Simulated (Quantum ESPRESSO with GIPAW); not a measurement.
# Chemical-shift anisotropy of ¹⁵N in C₃H₆NS₂

C₃H₆NS₂ in the monoclinic space group C2/m. Shieldings were computed by the GIPAW method with PBEsol in Quantum ESPRESSO, after the atoms had been relaxed in the given cell. The plot shows what the N site would give in a powder that doesn't spin, from the shielding tensor alone; couplings to other nuclei are left out, and 6.9 ppm of broadening is added. No reference line is used, so all values count from the isotropic shift.

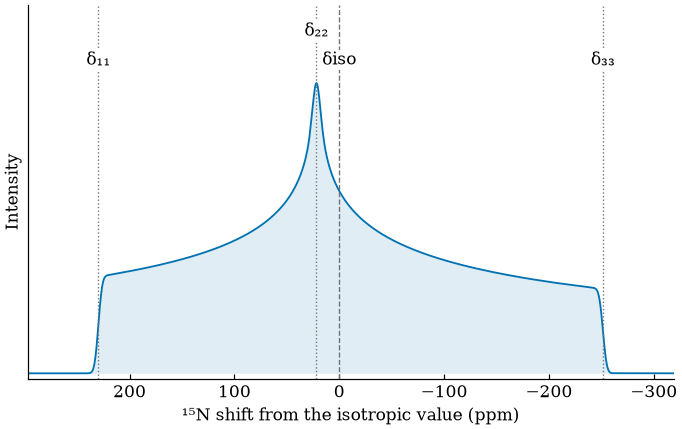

**At which shifts do the tensor's principal values lie?** 229.8, 21.8 and −251.5 ppm: the two ends and the peak between them.

**Where would the line stand under fast magic-angle spinning?** At zero, their mean.

**How large is the span?** 481.3 ppm.

Each N atom has one N and one C at 1.30 to 1.38 Å.

Measured cost of this study's runs, whether or not they are used above (PBEsol, H6C3S2N, 24 atoms, k-mesh 4×4×3, cutoff 55 Ry), all on 4 MPI ranks of Arm Neoverse V1, shared host:

| program | run | wall time |
| --- | --- | --- |
| Quantum ESPRESSO | SCF | 2.2 min |
| Quantum ESPRESSO's gipaw.x | NMR shieldings | 24 min |

Each time is that of one step. Some steps read the files of earlier runs, which need not all be listed here.

[This study's Quantum ESPRESSO runs used a patched development version (8.0dev).]
